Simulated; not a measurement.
# Si: how the gap follows the volume

Si, cubic, space group Fd3̄m (No. 227), a = 5.432 Å. The volume was set and the cell shape and atoms relaxed; bands by Quantum ESPRESSO with PBEsol. The gap is that between the band edges, searched over the whole zone.

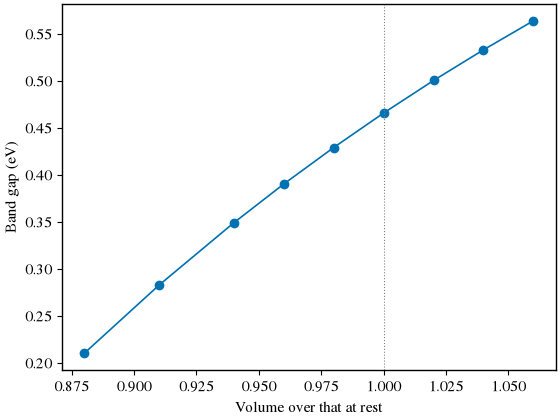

Around the cell at rest the gap widens as the crystal expands: dE_g/d(ln V) is 1.8 eV, or −19 meV/GPa. Gaps from PBEsol tend to fall short of measured ones.

The crystal structure behind this run, an ordinary form of Si, was measured under non-ambient conditions.

Unless a measurement is named, the values are calculated.

Wall times in the study that this comes from, which may hold more runs than are used here (Quantum ESPRESSO's pw.x, PBEsol, Si, 2 atoms, cutoff 40 Ry), all on 3 MPI ranks of Intel Xeon at 2.80GHz (Skylake/Cascade Lake), shared host:

| run | k-mesh | dense mesh | runs | wall time |
| --- | --- | --- | --- | --- |
| SCF | 6×6×6 | – | 1 | 4.1 s |
| cell relaxation | 10×10×10 | – | 1 | 14 s |
| SCF | 10×10×10 | – | 10 | 3.7 to 6 s each |
| states at fixed density | 16×16×16 | 16×16×16 | 9 | 8.2 to 12 s each |
| bands at fixed density | – | – | 33 | 2.6 to 13 s each |

Each time is that of one step. Some steps read the files of earlier runs, which need not all be listed here.

[This study's Quantum ESPRESSO runs used version 7.5.]
